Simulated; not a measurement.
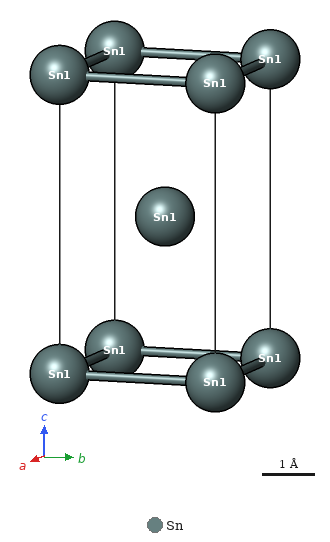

**Figure 1.** The structure (ball-and-stick view of the cell 2 times as large as that of the calculation, set on its symmetry axes, seen slightly off an axis; atoms are numbered from 1 in the order of the input). Near neighbours in the crystal (not all of them lie inside the picture): Sn has 4 Sn at 3.18 Å.

Single-point calculation, with input and output: Sn

System: Sn (1 atom in the cell).
Method: DFT PBE, scalar-relativistic, plane waves, PAW, no spin polarisation.

The structure derives from an entry of the Crystallography Open Database. Figures and captions count atoms from 1; the log counts them from 0 in places.

**Output**
```
Engine: dft, aarch64-unknown-linux-gnu
Pseudopotentials: kind: paw
Pseudopotential: Sn, paw, valence charge 14, recommended cutoff 420 eV (normal), Sn.paw
Functional definition: PBE
  parameter kappa = 0.804
  parameter beta = 0.06672455060314922
  exchange = pbe_x(kappa = kappa, mu = beta*pi^2/3)
  correlation = pbe_c(beta = beta)
Crystal: 1 atoms, lattice volume = 29.512 Å³
Basis set: ecut = 420 eV, 581 PW (Γ), exchange–correlation on 50×50×50 points (8 copies of the dense FFT grid, shifted against one another)
Bands: 11, of which v1, the nominal top of the filled ones, is band 7 counted from 1 (6 counted from 0)
Symmetry: 16 space group operations
Space group: I4/mmm (ITA 139), of the structure as read, at distance tolerance 3.1e-5 Å
k-points: 59 of 512
Non-local potential: Sn, projectors of the file, l = 0: 2, l = 1: 2, l = 2: 2, l = 3: 2
PAW form: soft (Blöchl's): semilocal exchange-correlation on the pseudo side does not see the compensation charge
PAW one-centre angular grid: Sn, 590 points (default); XC on 64 Gauss nodes
Initial density: superposition of atomic densities (neutral atoms: chi_scale 0, normalization atom), corrected by the library's trained network
Initial wavefunctions: pseudopotential atomic-orbital guess
Functional: x = pbe(κ = 0.804, μ = 0.2195149727645171), c = pbe(β = 0.06672455060314922)
SCF iter   1: F=—  HF=-6024.085135 eV  |F-HF|=—  |Δ(HF+E_count)|=         —  Δρ=7.81e-4  dr2=1.18e-4  ethr=1.77e-3  ⟨swp⟩=5.1  Hψ=3854  notcnv=0
preconditioner: auto → Kerker (q_TF=auto, 2.409 Å⁻¹)  [metal: Δε(μ)=0.073 eV  Ē_g=22.819 eV  σ=0.100 eV  W_gap=0.38  n_scr=10 (ndim 8)  ℏωp=25.6 eV  f_vac=0.000  D(μ)=1.08/eV (n_scr^D=10)]
SCF iter   2: F=—  HF=-6024.084684 eV  |F-HF|=—  |Δ(HF+E_count)|=   4.51e-4  Δρ=5.15e-4  dr2=6.93e-5  ethr=8.40e-7  ⟨swp⟩=2.4  Hψ=1522  notcnv=0
SCF iter   3: F=—  HF=-6024.084731 eV  |F-HF|=—  |Δ(HF+E_count)|=   4.76e-5  Δρ=2.71e-4  dr2=2.25e-5  ethr=4.95e-7  ⟨swp⟩=2.3  Hψ=924  notcnv=0
SCF iter   4: F=—  HF=-6024.084749 eV  |F-HF|=—  |Δ(HF+E_count)|=   1.74e-5  Δρ=6.84e-5  dr2=1.17e-6  ethr=1.61e-7  ⟨swp⟩=2.0  Hψ=755  notcnv=0
iter 5 did not close the SCF: its close was put off for the readings that it lacked (scf_convergence_deferred on its scf_iter line)
SCF iter   5: F=-6024.084748 eV  HF=-6024.084748 eV  |F-HF|=5.75e-9  |Δ(HF+E_count)|=   3.27e-7  Δρ=1.16e-5  dr2=4.44e-8  ethr=8.32e-9  ⟨swp⟩=2.0  Hψ=1050  notcnv=0
SCF iter   6: F=-6024.084748 eV  HF=-6024.084748 eV  |F-HF|=3.00e-10  |Δ(HF+E_count)|=   4.02e-9  Δρ=2.34e-6  dr2=1.81e-9  ethr=3.17e-10  ⟨swp⟩=3.1  Hψ=2283  notcnv=0
SCF 1 converged in 6 iterations: F = -6024.084748 eV  dr2 = 1.81e-9
  greatest PAW one-centre occupation: 0.991 electrons in one spin orbital (limit 2), on the Sn atom at site 0 (counted from 0), in its partial waves of l = 2
SCF converged after 6 iterations
Free energy (F): -6024.084748 eV
Harris-Foulkes:  -6024.084748 eV  (|F-HF|=3.00e-10)
Internal energy: -6024.079352 eV  (E = F + TS)
E sigma→0 (E₀):  -6024.082050 eV
Entropy (-TS):   -0.005396 eV (-5.396 meV/atom)
Fermi energy:    9.694658 eV
--- Per-component energies (eV) ---
  E_band       = -96.680728
  E_kinetic    = 185.180113
  E_local      = -888.530133  (includes V_loc(G=0)·N_el)
  E_nonlocal   = -32.740787
  E_hartree    = 543.944302
  E_xc         = -382.442114
  E_vxc        = -95.701910  (∫ρ·V_xc dr)
  E_paw        = -4134.762056  (= ΣΔE_a)
  E_vpaw       = -352.775653  (= ΣTr[D̂ρ^β])
  E_aug_tail   = -0.000000  (compensation charges beyond the density's cutoff)
  E_ewald      = -1314.728677
  E_smearing   = -0.005396  (= −TS)
  E_closure    = 0.000000  (closes the sum)
  Σ components = -6024.084748   (vs F -6024.084748, Δ=0.00e0)
--- Forces (eV/Å), atoms counted from 1 ---
  atom   1  Sn     0.00000000     0.00000000     0.00000000
  max |Σ_I F_I| component: 7.89e-31 eV/Å
--- Stress (GPa, compression-positive) ---
       -0.762349       0.000000       0.000000
        0.000000      -0.762349       0.000000
        0.000000       0.000000      -3.460274
  P = ⅓ Tr σ = -1.6617 GPa (-16.617 kbar)
--- Band table (eV; the first three rows and the last of 59) ---
  k-point 0: bands = ["-11.9398", "-11.8678", "-11.7796", "-11.7796", "-11.6861", "-0.8771", "15.4598", "16.9780", "16.9780", "20.2573", "20.7259"]
  k-point 1: bands = ["-11.8908", "-11.8478", "-11.7937", "-11.7788", "-11.7064", "-0.4001", "14.8756", "14.9905", "15.4028", "18.6112", "19.7557"]
  k-point 2: bands = ["-11.8276", "-11.8050", "-11.7757", "-11.7688", "-11.7556", "1.0296", "12.3457", "12.9884", "13.6356", "16.6519", "18.4060"]
  k-point 58: bands = ["-11.9641", "-11.8791", "-11.7175", "-11.7175", "-11.6734", "2.4565", "5.4761", "13.9773", "13.9773", "17.2743", "17.5861"]
```

The run was set up as follows.

**Input file**
```yaml
crystal:
  lattice:
    - [-1.59075, 1.59075, 2.91565]
    - [1.59075, -1.59075, 2.91565]
    - [1.59075, 1.59075, -2.91565]
  atoms:
    - { symbol: Sn, position: [0.0, 0.0, 0.0] }
basis:
  ecutwfc: 420
kpoints:
  mp_grid: { grid: [8, 8, 8] }
hamiltonian:
  xc: pbe
scf:
  occupations: { method: gaussian, width: 0.1 }
output:
  forces: true
  stress: true
  eigenvalues: true
```

Launched with:
```bash
dft run input.yaml --threads 2 --pin off --max-ram 5120MiB --backend cpu --events-out ev --progress --plain --runs-dir out
```

**Summary**

```csv
quantity,value
outcome,converged
space group (tolerance 0.01 Å),I4/mmm (139)
electrons treated,14
free energy,−6024.0847 eV
Fermi energy,9.695 eV
gap on the k-point mesh,none (metallic)
pressure,−1.66 GPa
largest force (length of the vector),under 0.001 eV/Å
hardware,"2 threads of Arm Neoverse V1, 24 GiB of memory available, shared host"
wall time,0.73 s (CPU time 1.3 s)
peak memory,0.28 GiB
```
